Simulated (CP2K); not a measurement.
# H2O2 (hydrogen peroxide): revPBE-D3(BJ)/TZV2P-MOLOPT-PBE-GTH (core potential)

What is the energy change on altering one bond length of H2O2 (hydrogen peroxide) at revPBE-D3(BJ)/TZV2P-MOLOPT-PBE-GTH (core potential)? 

The results are computed with CP2K 2026.2.

2 further runs of the same task are left out: 2 that didn't finish.

**What is known from experiment.**

Hydrogen peroxide is a twisted chain in which a single O–O bond joins two hydroxyl groups turned out of a common plane. In the gas the O–O bond is 1.4518 ± 0.0006 Å long and the O–H bond 0.962 ± 0.001 Å, with an H–O–O angle of 100.0 ± 0.1° and a dihedral angle of 113.7 ± 0.2° [2]. These are equilibrium parameters, fitted to the rotational constants of HOOH, HOOD and DOOD after coupled-cluster corrections for vibration [2]. They can be compared directly with a computed minimum, though they are not wholly independent of theory.

The measured rotational constants describe the vibrating molecule. For the ground state of HOOH, A, B and C are 301730.35, 26168.41 and 25158.11 MHz, and for DOOD 165084.51, 23328.73 and 22018.50 MHz, all quoted from earlier work [2]. Vibrational averaging places them below the constants of the static equilibrium structure, so a calculation at the minimum should give larger ones.

The two hydroxyl groups can also tunnel through the trans barrier between mirror-image forms, which splits the ground state. In HOOD, studied by submillimetre and far-infrared spectroscopy in a flowing gas of mixed isotopologues at room temperature, the splitting is 173461.54 ± 0.02 MHz [2], or roughly 6 cm⁻¹. The fit includes interaction between the two sublevels and gives each its own constants: A, B and C are 212836.71, 24848.38 and 23397.99 MHz in the lower, and 212665.34, 24812.97 and 23447.92 MHz in the upper, with fit uncertainties below 0.1 MHz [2]. A static calculation has no such splitting; it appears only when the torsional motion is solved on the potential. It also depends strongly on isotope, and in HOOH is roughly twice as large.

The infrared bands belong to H₂O₂ in ices and are doubtful as frequencies of the free molecule. After electron-irradiated water ice had been warmed to 170 K and most of the water had sublimed, the residue showed the asymmetric bend at 1389 cm⁻¹, the symmetric bend at 1454 cm⁻¹ and their combination at 2848 cm⁻¹ [3]. In the crystalline water ice at 12 K the combination band lay at 2851 ± 2 cm⁻¹ and was about 45 cm⁻¹ wide [3]. Hydrogen bonding stiffens the bends, the asymmetric one most, and so puts them well above their gas-phase positions. H₂¹⁸O₂, formed at 10 K in an ice grown from acetylene, ¹⁸O₂ and hydrogen atoms, absorbed at 832 and 1384 cm⁻¹ in reflection–absorption spectra [1]; the lower band is probably the O–O stretch.

Sources

[1] "Formation of complex molecules in translucent clouds: Acetaldehyde, vinyl alcohol, ketene, and ethanol via nonenergetic processing of C2H2 ice" (2020, arXiv:2002.06971)
[2] "Accidental Interaction in the Torsional Spectrum of Singly Deuterated Hydrogen Peroxide HOOD" (2021, arXiv:2105.09186)
[3] "Formation of Hydrogen, Oxygen, and Hydrogen Peroxide in Electron Irradiated Crystalline Water Ice" (2005, arXiv:astro-ph/0511548)

The runs below aren't set against these values.

### 1 The structure to begin with

The species is H2O2 (4 atoms), meant as a singlet with charge 0. SMILES: `OO`. The coordinates come from a PBE0-D4/def2-TZVP relaxation.

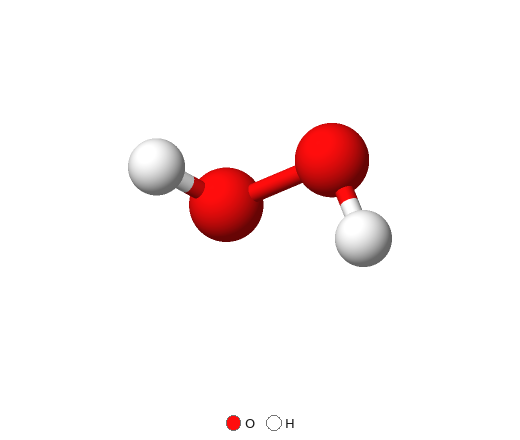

Viewed from a chosen angle; oxygen red, hydrogen white.

### 2 The energy at revPBE-D3(BJ)/TZV2P-MOLOPT-PBE-GTH (core potential)

The input, job.inp:

```
&GLOBAL
 PROJECT_NAME job
 RUN_TYPE ENERGY
 PRINT_LEVEL MEDIUM
&END

&FORCE_EVAL
 METHOD QUICKSTEP
 &DFT
  BASIS_SET_FILE_NAME BASIS_MOLOPT_UZH
  POTENTIAL_FILE_NAME POTENTIAL_UZH
  ! Quickstep
  &QS
   METHOD GPW
   EPS_DEFAULT 1.0E-10
  &END
  ! plane-wave cutoff in Ry
  &MGRID
   CUTOFF 400
   REL_CUTOFF 50
   NGRIDS 4
  &END
  ! isolated system
  &POISSON
   PERIODIC NONE
   POISSON_SOLVER MULTIPOLE
  &END
  ! self-consistent field
  &SCF
   SCF_GUESS ATOMIC
   EPS_SCF 1.0E-06
   MAX_SCF 40
   &OT
    MINIMIZER CG
    PRECONDITIONER FULL_ALL
   &END
   &OUTER_SCF
    EPS_SCF 1.0E-06
    MAX_SCF 5
   &END
  &END
  ! exchange and correlation
  &XC
   &XC_FUNCTIONAL
    &PBE
     PARAMETRIZATION REVPBE
    &END
   &END
   &VDW_POTENTIAL
    POTENTIAL_TYPE PAIR_POTENTIAL
    &PAIR_POTENTIAL
     TYPE DFTD3(BJ)
     PARAMETER_FILE_NAME dftd3.dat
     REFERENCE_FUNCTIONAL revPBE
     R_CUTOFF 15
    &END
   &END
  &END
  &PRINT
   &MOMENTS
    PERIODIC F
    REFERENCE COM
    MAX_MOMENT 1
   &END
   &MO_CUBES
    NLUMO 1
    NHOMO -1
    WRITE_CUBE F
   &END
   &HIRSHFELD OFF
   &END
  &END
 &END
 ! atoms, cell and kinds
 &SUBSYS
  &CELL
   ABC 7.7 9.1 8.2
   PERIODIC NONE
  &END
  &COORD
   O     -0.486800    -0.581100     0.030600
   O      0.048300     0.728400     0.206900
   H      0.186400    -1.117000     0.467400
   H      0.252100     0.969800    -0.704900
  &END
  &TOPOLOGY
   &CENTER_COORDINATES
   &END
  &END
  &KIND O
   BASIS_SET TZV2P-MOLOPT-PBE-GTH-q6
   POTENTIAL GTH-PBE-q6
  &END
  &KIND H
   BASIS_SET TZV2P-MOLOPT-PBE-GTH-q1
   POTENTIAL GTH-PBE-q1
  &END
 &END
&END
```

On the command line:

```console
$ OMP_NUM_THREADS=1 cp2k.psmp -i job.inp > job.out 2>&1
```

Output:

```text
CP2K| version string:                                       CP2K version 2026.2
[...]
 GLOBAL| Method name                                                        CP2K
[...]
 GLOBAL| Run type                                                         ENERGY
[...]
 DFT| Spin restricted Kohn-Sham (RKS) calculation                            RKS
 DFT| Multiplicity                                                             1
[...]
 DFT| Charge                                                                   0
[...]
 FUNCTIONAL| PBE:
[...]
 QS| Method:                                                                 GPW
[...]
 QS| Density cutoff [a.u.]:                                                200.0
[...]
 QS| Relative density cutoff [a.u.]:                                        25.0
[...]
                             - Atoms:                                          4
[...]
                             - Spherical basis functions:                     86
[...]
 Number of electrons:                                                         14
[...]
     1 OT CG       0.15E+00    0.7     0.13155021       -31.7905310342 -3.18E+01
[...]
    27 OT CG       0.57E-01    0.7     0.00000052       -33.1876769618 -2.45E-11
  *** SCF run converged in    27 steps ***
[...]
  Overlap energy of the core charge distribution:               0.00000005324053
  Self energy of the core charge distribution:                -85.89594119479997
  Core Hamiltonian energy:                                     24.66534570271141
  Hartree energy:                                              35.76498309915912
  Exchange-correlation energy:                                 -7.71968738253145
  Dispersion energy:                                           -0.00237723954536
  Total energy:                                               -33.18767696176572
[...]
                     Mulliken Population Analysis
 #  Atom  Element  Kind  Atomic population                           Net charge
       1     O        1          6.119186                             -0.119186
       2     O        1          6.119350                             -0.119350
       3     H        2          0.880734                              0.119266
       4     H        2          0.880730                              0.119270
 # Total charge                             14.000000                  0.000000
[...]
  Dipole moment [Debye]
    X=  0.1428260E+01 Y= -0.4796946E+00 Z= -0.7725868E+00  Total=      1.6931994
[...]
 WARNING : did not converge in ot_eigensolver
 number of iterations          299  exceeded maximum
 current gradient / target gradient   1.6295308518244031E-004  /    1.0000000000000001E-005
[...]
 HOMO - LUMO gap [eV] :    5.557120
 ENERGY| Total FORCE_EVAL ( QS ) energy [hartree]            -33.187676961765725
[...]
```

Run time: 32 s. Hardware: 1 thread of Arm Neoverse V1, shared host; peak memory 0.54 GiB.

### 3 The distorted shape, same level

The input, mol.inp:

```
&GLOBAL
 PROJECT_NAME mol
 RUN_TYPE ENERGY
 PRINT_LEVEL MEDIUM
&END GLOBAL

&FORCE_EVAL
 METHOD Quickstep
 &DFT
  BASIS_SET_FILE_NAME BASIS_MOLOPT_UZH
  POTENTIAL_FILE_NAME POTENTIAL_UZH
  CHARGE 0
  MULTIPLICITY 1
  ! Quickstep
  &QS
   METHOD GPW
   EPS_DEFAULT 1.0E-10
  &END QS
  &MGRID
   CUTOFF 400
   REL_CUTOFF 50
   NGRIDS 4
  &END MGRID
  ! no periodic images
  &POISSON
   PERIODIC NONE
   POISSON_SOLVER MULTIPOLE
  &END POISSON
  &SCF
   SCF_GUESS ATOMIC
   EPS_SCF 1.0E-06
   MAX_SCF 40
   &OT ON
    MINIMIZER CG
    PRECONDITIONER FULL_SINGLE_INVERSE
   &END OT
   &OUTER_SCF
    EPS_SCF 1.0E-06
    MAX_SCF 10
   &END OUTER_SCF
  &END SCF
  &XC
   &XC_FUNCTIONAL
    &PBE
     PARAMETRIZATION REVPBE
    &END PBE
   &END XC_FUNCTIONAL
   &VDW_POTENTIAL
    POTENTIAL_TYPE PAIR_POTENTIAL
    &PAIR_POTENTIAL
     TYPE DFTD3(BJ)
     PARAMETER_FILE_NAME dftd3.dat
     REFERENCE_FUNCTIONAL revPBE
     R_CUTOFF 15
    &END PAIR_POTENTIAL
   &END VDW_POTENTIAL
  &END XC
  ! extra output
  &PRINT
   &MOMENTS
    PERIODIC F
    REFERENCE COM
    MAX_MOMENT 1
   &END MOMENTS
   &MO_CUBES
    NLUMO 3
    NHOMO -1
    WRITE_CUBE F
   &END MO_CUBES
   &HIRSHFELD OFF
   &END HIRSHFELD
  &END PRINT
 &END DFT
 ! atoms, cell and kinds
 &SUBSYS
  ! vacuum box
  &CELL
   ABC [angstrom] 8.2 9.5 8.5
   PERIODIC NONE
  &END CELL
  &COORD
   O     -1.025388    -0.152357    -0.318858
   O     -0.490288     1.157143    -0.142558
   H      0.186400    -1.117000     0.467400
   H     -0.286488     1.398543    -1.054358
  &END COORD
  &TOPOLOGY
   &CENTER_COORDINATES
   &END CENTER_COORDINATES
  &END TOPOLOGY
  &KIND O
   BASIS_SET TZV2P-MOLOPT-PBE-GTH-q6
   POTENTIAL GTH-PBE-q6
  &END KIND
  &KIND H
   BASIS_SET TZV2P-MOLOPT-PBE-GTH-q1
   POTENTIAL GTH-PBE-q1
  &END KIND
 &END SUBSYS
&END FORCE_EVAL
```

On the command line:

```console
$ OMP_NUM_THREADS=1 cp2k.psmp mol.inp > mol.out
```

Output:

```text
CP2K| version string:                                       CP2K version 2026.2
[...]
 GLOBAL| Method name                                                        CP2K
[...]
 GLOBAL| Run type                                                         ENERGY
[...]
 DFT| Spin restricted Kohn-Sham (RKS) calculation                            RKS
 DFT| Multiplicity                                                             1
[...]
 DFT| Charge                                                                   0
[...]
 FUNCTIONAL| PBE:
[...]
 QS| Method:                                                                 GPW
[...]
 QS| Density cutoff [a.u.]:                                                200.0
[...]
 QS| Relative density cutoff [a.u.]:                                        25.0
[...]
                             - Atoms:                                          4
[...]
                             - Spherical basis functions:                     86
[...]
 Number of electrons:                                                         14
[...]
     1 OT CG       0.80E-01    1.1     0.17967832       -31.6935649984 -3.17E+01
[...]
    36 OT CG       0.69E-01    0.7     0.00000094       -33.0752315692 -4.21E-11
  *** SCF run converged in    36 steps ***
[...]
  Overlap energy of the core charge distribution:               0.00000002661871
  Self energy of the core charge distribution:                -85.89594119479997
  Core Hamiltonian energy:                                     24.16927692230121
  Hartree energy:                                              36.17667467728385
  Exchange-correlation energy:                                 -7.52246179277289
  Dispersion energy:                                           -0.00278020783284
  Total energy:                                               -33.07523156920194
[...]
                     Mulliken Population Analysis
 #  Atom  Element  Kind  Atomic population                           Net charge
       1     O        1          6.279086                             -0.279086
       2     O        1          6.000194                             -0.000194
       3     H        2          0.847438                              0.152562
       4     H        2          0.873282                              0.126718
 # Total charge                             14.000000                 -0.000000
[...]
  Dipole moment [Debye]
    X=  0.1352935E+01 Y=  0.1918508E+00 Z= -0.8899203E+00  Total=      1.6307050
[...]
 HOMO - LUMO gap [eV] :    1.891525
 ENERGY| Total FORCE_EVAL ( QS ) energy [hartree]            -33.075231569201939
[...]
```

Run time: 45 s. Hardware: 1 thread of Arm Neoverse V1, shared host; peak memory 0.59 GiB.

### 4 Outcome

Level: revPBE-D3(BJ)/TZV2P-MOLOPT-PBE-GTH (core potential).

| quantity | value |
| --- | --- |
| first shape: total energy | -33.18768 Eh |
| first shape: dipole moment | 1.69 D |
| first shape: HOMO energy | -6.29 eV |
| first shape: LUMO energy | -0.73 eV |
| first shape: HOMO–LUMO gap | 5.56 eV |
| first shape: dispersion energy | -6.24 kJ/mol |
| distorted shape: total energy | -33.07523 Eh |
| distorted shape: dipole moment | 1.63 D |
| distorted shape: HOMO energy | -6.30 eV |
| distorted shape: LUMO energy | -4.41 eV |
| distorted shape: HOMO–LUMO gap | 1.89 eV |
| distorted shape: dispersion energy | -7.30 kJ/mol |
| energy change with the O1–H3 bond stretched from 0.965 to 1.737 Å | 3.060 eV |

**Reading.** One bond (distorted shape) is far stretched, which a spin-restricted single reference describes badly; a broken-symmetry solution may lie lower. With the O1–H3 bond stretched from 0.965 to 1.737 Å the energy rises by 3.06 eV (295 kJ/mol). The first shape isn't relaxed at this level, so the change isn't measured from a minimum. A restricted reference can't describe the breaking bond well at this length.
